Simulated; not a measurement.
**Single-point calculation, with input and output: Ni**

- system: Ni (P6₃/mmc, 2 atoms in the cell)
- method: DFT, LDA, plane waves, PAW, spin-polarised

The structure was made by swapping elements on the sites of another compound; it need not be a known phase. Figures and captions count atoms from 1; the log counts them from 0 in places.

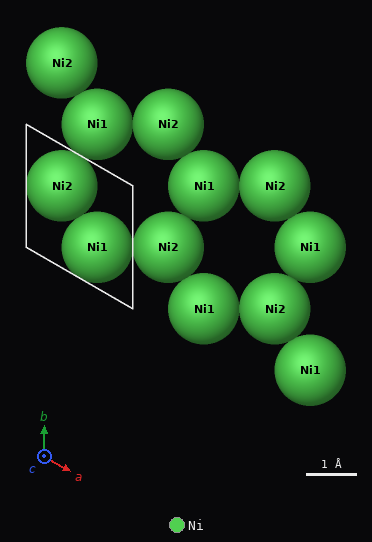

**Figure 1.** The structure as given in the input (spheres-only view of the cell of the calculation, repeated 3 × 2 × 1, along the c axis; atoms are numbered from 1 in the order of the input).

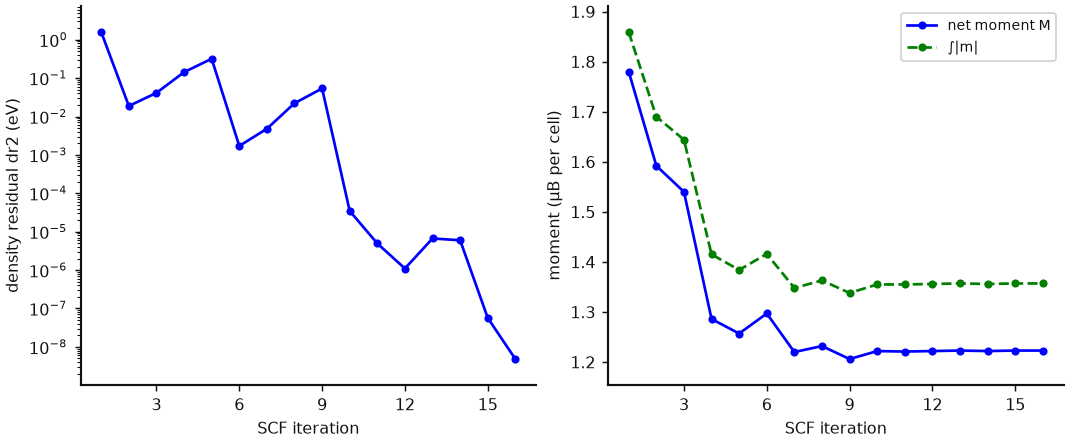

**Figure 2.** Convergence of the self-consistent field: density residual dr2 and magnetic moment against the SCF iteration. The residual falls unevenly and jumps up by a factor of two or more 7 times on the way down. The net moment goes from 1.8 to 1.2 μB per cell.

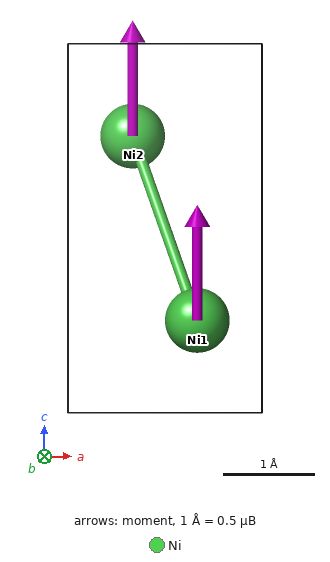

**Figure 3.** Magnetic moments of the sites as pink arrows (ball-and-stick view of the cell of the calculation, along the b axis; atoms are numbered from 1 in the order of the input); small moments hardly show. The run is collinear, so the axis drawn is arbitrary. Site moments: Ni1, Ni2 (0.64 μB). They are counted near the atoms and needn't add up to the moment of the cell.

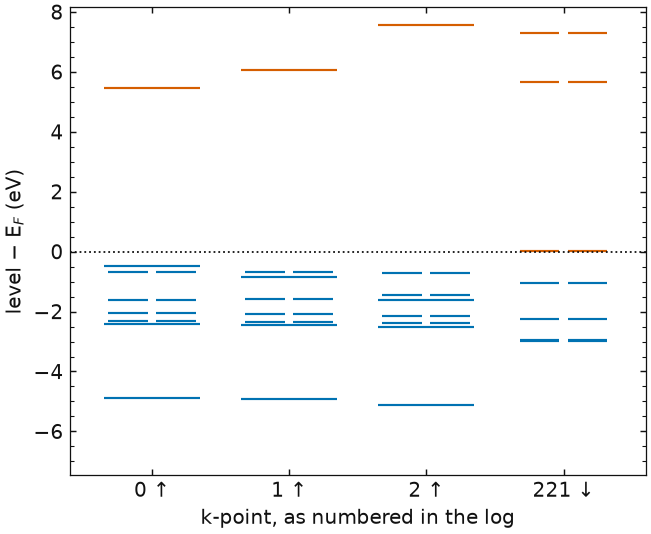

**Figure 4.** Kohn–Sham levels near the Fermi level (dotted) at the few k-points that the log prints; levels within 0.02 eV of each other stand side by side. The system is metallic on the full mesh.

The input that produced these results follows, with the program's output.

Input file
```yaml
crystal:
  lattice:
    - [2.4829566106, 0.0, 0.0]
    - [-1.2414783053, 2.1503035012, 0.0]
    - [0.0, 0.0, 4.088604775]
  atoms:
    - { symbol: Ni, position: [0.6666666667, 0.3333333333, 0.25], spin: 0.83 }
    - { symbol: Ni, position: [0.3333333333, 0.6666666667, 0.75], spin: 0.83 }
kpoints:
  mp_grid: { grid: [18, 18, 10] }
hamiltonian:
  xc: lda
scf:
  occupations: { method: methfessel_paxton, width: 0.01 }
output:
  forces: true
  eigenvalues: true
  stress: true
magnetization:
  spin_polarized: true
```

Run as:
```bash
dft run input.yaml --threads 1 --pin off --max-ram 2560MiB --backend cpu --events-out ev --progress --plain --runs-dir out
```

Output
```
Engine: dft, x86_64-unknown-linux-gnu
Pseudopotentials: kind: paw
Pseudopotential: Ni, paw, valence charge 18, recommended cutoff 420 eV (normal), Ni.paw
Functional definition: SPW92
  exchange = slater_x
  correlation = pw_c
Crystal: 2 atoms, lattice volume = 21.830 Å³
Basis set: ecut = 420 eV, 391 PW (Γ)
Bands: 23, of which v1, the nominal top of the filled ones, is band 18 counted from 1 (17 counted from 0)
Symmetry: 24 space group operations
Space group: P63/mmc (ITA 194), of the structure as read, at distance tolerance 2.8e-5 Å
Magnetic group: BNS 194.263 (UNI 1493), of the structure as read, at distance tolerance 2.8e-5 Å
k-points: 222 of 3240
Non-local potential: Ni, projectors of the file, l = 0: 3, l = 1: 2, l = 2: 3, l = 3: 1
PAW form: soft (Blöchl's): semilocal exchange-correlation on the pseudo side does not see the compensation charge
PAW frozen core: Ni, regenerated for the run's functional, and the local potential with it (the file was generated under x = pbe(κ = 0.804, μ = 0.2195149727645171), c = pbe(β = 0.06672455060314922))
PAW one-centre angular grid: Ni, 590 points (default); XC on 64 Gauss nodes
Initial density: superposition of atomic densities (chi_scale 0.1, normalization cell)
Starting moments: Σ|m| = 1.66 μB on 2 of 2 sites
Initial wavefunctions: pseudopotential atomic-orbital guess
Functional: x = slater, c = lda
SCF iter   1: F=—  HF=-11545.224083 eV  |F-HF|=—  |Δ(HF+E_count)|=         —  Δρ=8.61e-2 (↑2.48e-2 ↓8.61e-2)  dr2=1.58e0  dr2_m=1.95e-1  M=1.780 μB ∫|m|=1.859 μB  β_m=0.30  ethr=3.10e-3  ⟨swp⟩=4.9  Hψ=38942  notcnv=0
Mixer restart at iter 1: flushing history
preconditioner: auto → none  [metal: Δε(μ)=0.000 eV  Ē_g=9.407 eV  σ=0.010 eV  W_gap=0.01  n_scr=8 (ndim 8)  ℏωp=35.5 eV  f_vac=0.000  D(μ)=3.33/eV (n_scr^D=42)  sad-step TF]
SCF iter   2: F=—  HF=-11544.812769 eV  |F-HF|=—  |Δ(HF+E_count)|=   4.11e-1  Δρ=1.67e-2 (↑1.67e-2 ↓8.93e-3)  dr2=1.88e-2  dr2_m=2.02e-2  M=1.592 μB ∫|m|=1.690 μB  β_m=0.30  ethr=3.10e-3  ⟨swp⟩=2.5  Hψ=18707  notcnv=0  defer=347
SCF iter   3: F=—  HF=-11545.417340 eV  |F-HF|=—  |Δ(HF+E_count)|=   6.05e-1  Δρ=1.45e-2 (↑1.45e-2 ↓8.47e-3)  dr2=4.13e-2  dr2_m=4.05e-3  M=1.540 μB ∫|m|=1.644 μB  β_m=0.54  ethr=5.21e-5  ⟨swp⟩=2.7  Hψ=18189  notcnv=0  defer=347
SCF iter   4: F=—  HF=-11546.309406 eV  |F-HF|=—  |Δ(HF+E_count)|=   8.92e-1  Δρ=3.38e-2 (↑6.74e-3 ↓3.38e-2)  dr2=1.43e-1  dr2_m=6.31e-2  M=1.286 μB ∫|m|=1.415 μB  β_m=0.77  ethr=5.21e-5  ⟨swp⟩=3.0  Hψ=20971  notcnv=0  defer=347  recentre
SCF iter   5: F=—  HF=-11546.471594 eV  |F-HF|=—  |Δ(HF+E_count)|=   1.62e-1  Δρ=3.54e-2 (↑1.58e-2 ↓3.54e-2)  dr2=3.19e-1  dr2_m=2.30e-2  M=1.257 μB ∫|m|=1.384 μB  β_m=0.28  ethr=5.21e-5  ⟨swp⟩=2.7  Hψ=16626  notcnv=0  defer=329
SCF iter   6: F=—  HF=-11546.294241 eV  |F-HF|=—  |Δ(HF+E_count)|=   1.77e-1  Δρ=3.50e-3 (↑2.62e-3 ↓3.50e-3)  dr2=1.71e-3  dr2_m=1.04e-3  M=1.297 μB ∫|m|=1.416 μB  β_m=0.84  ethr=5.21e-5  ⟨swp⟩=2.9  Hψ=20528  notcnv=0  defer=322
SCF iter   7: F=—  HF=-11546.601562 eV  |F-HF|=—  |Δ(HF+E_count)|=         —  Δρ=1.17e-2 (↑1.17e-2 ↓5.97e-3)  dr2=4.80e-3  dr2_m=1.54e-2  M=1.220 μB ∫|m|=1.348 μB  β_m=0.84  ethr=4.76e-6  ⟨swp⟩=3.0  Hψ=25133  notcnv=0  defer=335
Mixer restart at iter 7: flushing history
SCF iter   8: F=—  HF=-11546.612333 eV  |F-HF|=—  |Δ(HF+E_count)|=   1.08e-2  Δρ=9.53e-3 (↑4.50e-3 ↓9.53e-3)  dr2=2.22e-2  dr2_m=1.37e-3  M=1.232 μB ∫|m|=1.363 μB  β_m=0.78  ethr=4.76e-6  ⟨swp⟩=3.0  Hψ=22777  notcnv=0  defer=330
SCF iter   9: F=—  HF=-11546.619207 eV  |F-HF|=—  |Δ(HF+E_count)|=   6.87e-3  Δρ=1.10e-2 (↑1.03e-2 ↓1.10e-2)  dr2=5.37e-2  dr2_m=5.81e-5  M=1.206 μB ∫|m|=1.338 μB  β_m=0.54  ethr=4.76e-6  ⟨swp⟩=3.2  Hψ=25633  notcnv=0  defer=327
SCF iter  10: F=—  HF=-11546.604719 eV  |F-HF|=—  |Δ(HF+E_count)|=   1.45e-2  Δρ=3.72e-4 (↑3.72e-4 ↓1.36e-4)  dr2=3.47e-5  dr2_m=3.52e-6  M=1.222 μB ∫|m|=1.355 μB  β_m=0.77  ethr=4.76e-6  ⟨swp⟩=3.0  Hψ=23495  notcnv=0  defer=327
SCF iter  11: F=—  HF=-11546.604765 eV  |F-HF|=—  |Δ(HF+E_count)|=   4.61e-5  Δρ=2.70e-4 (↑1.04e-4 ↓2.70e-4)  dr2=4.94e-6  dr2_m=6.36e-6  M=1.221 μB ∫|m|=1.355 μB  β_m=0.75  ethr=9.65e-8  ⟨swp⟩=2.1  Hψ=14843  notcnv=0  defer=325
SCF iter  12: F=—  HF=-11546.604655 eV  |F-HF|=—  |Δ(HF+E_count)|=         —  Δρ=1.28e-4 (↑1.28e-4 ↓8.31e-5)  dr2=1.10e-6  dr2_m=1.70e-6  M=1.222 μB ∫|m|=1.356 μB  β_m=0.75  ethr=1.37e-8  ⟨swp⟩=1.8  Hψ=12169  notcnv=0  defer=325
Mixer restart at iter 12: flushing history
iteration 12: the input's own smearing fills from here on; a Gaussian of 0.01 eV has filled iterations ahead of it
SCF iter  13: F=—  HF=-11546.604656 eV  |F-HF|=—  |Δ(HF+E_count)|=   1.30e-6  S|Δr|=    0.00e0  Δρ=2.01e-4 (↑4.69e-5 ↓2.01e-4)  dr2=6.67e-6  dr2_m=1.44e-6  M=1.223 μB ∫|m|=1.357 μB  β_m=0.60  ethr=3.06e-9  ⟨swp⟩=2.0  Hψ=17929  notcnv=0  defer=325  recentre
SCF iter  14: F=—  HF=-11546.604656 eV  |F-HF|=—  |Δ(HF+E_count)|=   1.04e-7  S|Δr|=    0.00e0  Δρ=1.31e-4 (↑1.31e-4 ↓9.38e-5)  dr2=5.98e-6  dr2_m=8.45e-8  M=1.222 μB ∫|m|=1.356 μB  β_m=0.51  ethr=3.06e-9  ⟨swp⟩=2.0  Hψ=17943  notcnv=0  defer=325
SCF iter  15: F=—  HF=-11546.604655 eV  |F-HF|=—  |Δ(HF+E_count)|=   1.11e-6  S|Δr|=    0.00e0  Δρ=3.13e-5 (↑1.07e-5 ↓3.13e-5)  dr2=5.68e-8  dr2_m=8.60e-8  M=1.223 μB ∫|m|=1.357 μB  β_m=0.63  ethr=2.78e-10  ⟨swp⟩=5.7  Hψ=47782  notcnv=0
SCF iter  16: F=-11546.604655 eV  HF=-11546.604655 eV  |F-HF|=2.16e-9  |Δ(HF+E_count)|=   7.21e-9  S|Δr|=    0.00e0  Δρ=8.97e-6 (↑2.01e-6 ↓8.97e-6)  dr2=4.82e-9  dr2_m=5.32e-9  M=1.223 μB ∫|m|=1.357 μB  ethr=1.58e-10  ⟨swp⟩=3.6  Hψ=30071  notcnv=0
SCF 1 converged in 16 iterations: F = -11546.604655 eV  dr2 = 4.82e-9
  greatest PAW one-centre occupation: 1.002 electrons in one spin orbital (limit 2), on the Ni atom at site 1 (counted from 0), in its partial waves of l = 1
this state was not tested for a lower state beside it, because cold or Methfessel-Paxton smearing, or corrected tetrahedra, fill the levels in a way that the test cannot read (fill_not_monotonic; see scf.lower_state_search)
SCF converged after 16 iterations
Magnetization: 1.2232 μB (18.6116 up, 17.3884 down)
Absolute magnetization: 1.3585 μB (∫|ρ↑−ρ↓|, with the PAW one-centre terms)
Spin contamination: 0.0097 ħ² per cell (⟨S²⟩ above its minimum at these occupations)
Per-site moments (μB) at R_I (Å): [(0.6409856342806006, 1.0242196018548508), (0.6409856342806006, 1.0242196018548508)]
Free energy (F): -11546.604655 eV
Harris-Foulkes:  -11546.604655 eV  (|F-HF|=2.16e-9)
Internal energy: -11546.604655 eV  (E = F + TS)
E sigma→0 (E₀):  -11546.604655 eV
Entropy (-TS):   0.000001 eV (0.000 meV/atom)
Fermi energy:    17.669834 eV
--- Per-component energies (eV) ---
  E_band       = -578.248333
  E_kinetic    = 565.542842
  E_local      = -6889.804554  (includes V_loc(G=0)·N_el)
  E_nonlocal   = 1277.080179
  E_hartree    = 2869.012538
  E_xc         = -168.970851
  E_vxc        = -218.731352  (∫ρ·V_xc dr)
  E_paw        = -3125.814719  (= ΣΔE_a)
  E_vpaw       = -1050.368072  (= ΣTr[D̂ρ^β])
  E_aug_tail   = 0.000874  (compensation charges beyond the density's cutoff)
  E_ewald      = -6074.519205
  E_core_change = 0.868241  (= ΣΔE_core)
  E_smearing   = 0.000001  (= −TS)
  E_closure    = -0.000000  (closes the sum)
  Σ components = -11546.604655   (vs F -11546.604655, Δ=0.00e0)
--- Forces (eV/Å), atoms counted from 1 ---
  atom   1  Ni     0.00000000     0.00000000     0.00000000
  atom   2  Ni    -0.00000000     0.00000000     0.00000000
  max |Σ_I F_I| component: 4.63e-18 eV/Å
--- Stress (GPa, compression-positive) ---
      -17.222418       0.000000       0.000000
        0.000000     -17.222418       0.000000
        0.000000       0.000000     -16.884753
  P = ⅓ Tr σ = -17.1099 GPa (-171.099 kbar)
--- Band table (eV; the first three rows and the last of 444) ---
  k-point 0 ↑: bands = ["-85.1226", "-85.0894", "-46.0019", "-45.8439", "-45.8439", "-45.8133", "-45.8133", "-45.7849", "8.5463", "12.7857", "15.2409", "15.3449", "15.3449", "15.6101", "15.6101", "16.0443", "16.0443", "16.9864", "16.9864", "17.2035", "23.1267", "40.1985", "41.9248"]
  k-point 1 ↑: bands = ["-85.1218", "-85.0902", "-45.9966", "-45.8431", "-45.8431", "-45.8140", "-45.8140", "-45.7903", "8.6430", "12.7391", "15.2183", "15.3260", "15.3260", "15.5884", "15.5884", "16.0936", "16.0936", "16.8188", "16.9797", "16.9797", "23.7371", "40.1774", "41.6372"]
  k-point 2 ↑: bands = ["-85.1195", "-85.0926", "-45.9814", "-45.8409", "-45.8409", "-45.8162", "-45.8162", "-45.8059", "8.9299", "12.5614", "15.1552", "15.2892", "15.2892", "15.5300", "15.5300", "16.0417", "16.2184", "16.2184", "16.9553", "16.9553", "25.2259", "39.2057", "40.3560"]
  k-point 221 ↓: bands = ["-84.3030", "-84.3030", "-45.2353", "-45.2353", "-45.2003", "-45.2003", "-45.0870", "-45.0870", "14.6858", "14.6858", "14.7210", "14.7210", "15.4118", "15.4118", "16.6087", "16.6087", "17.7049", "17.7049", "23.3354", "23.3354", "24.9559", "24.9559", "26.7758"]
```

Results in brief

```csv
quantity,value
outcome,converged
space group (tolerance 0.01 Å),P6₃/mmc (194)
electrons treated,36
free energy,−11546.6047 eV
Fermi energy,17.670 eV
gap on the k-point mesh,none (metallic)
net moment of the cell,1.22 μB
integrated absolute moment,1.36 μB
pressure,−17.11 GPa
largest force (length of the vector),under 0.001 eV/Å
hardware,"1 thread of AMD EPYC (Zen 5), 64 GiB of memory available, shared host"
wall time,8.9 s
peak memory,0.52 GiB
```

Remarks

Settings chosen away from the usual ones: scf.occupations.method set to methfessel_paxton (from gaussian); scf.occupations.width set to 0.01 (from 0.1); hamiltonian.xc set to lda (from pbe); basis.ecutwfc removed. The program warns: the state was not tested for a lower one. The cell is under a tension of 17.1 GPa at this level, so it is not at its equilibrium volume.
